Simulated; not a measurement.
# The crystal structure of LiBr

LiBr, hexagonal, space group P6₃mc (No. 186), a = 4.133 Å and c = 6.622 Å. The picture shows the structure after relaxing cell and atoms with PBEsol.

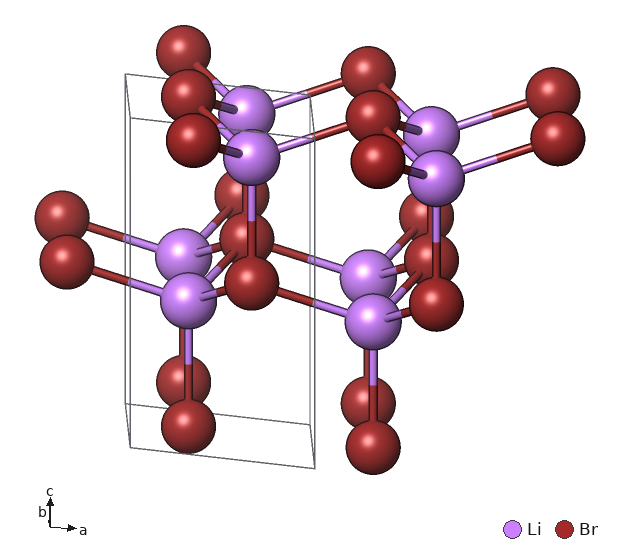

Thin lines mark the conventional cell. Atoms beyond the cell are drawn where they complete the neighbours of those inside.

**How many Br atoms surround each Li, and how are they arranged?** Four Br, at the corners of a tetrahedron, 2.51–2.52 Å away.

**And seen from Br: to which atoms is it bound?** To four Li.

**Which formula do these two numbers give?** Each Li has 4 bonds to Br and each Br has 4 to Li, so there is 4/4 = 1 Br for each Li: LiBr.

LiBr normally takes another structure (Fm3̄m).

Measured cost: 17 s on 1 thread of Arm Neoverse V2, shared host (cell relaxation, PBEsol, LiBr, 4 atoms, k-mesh 8×8×4, cutoff 420 eV).
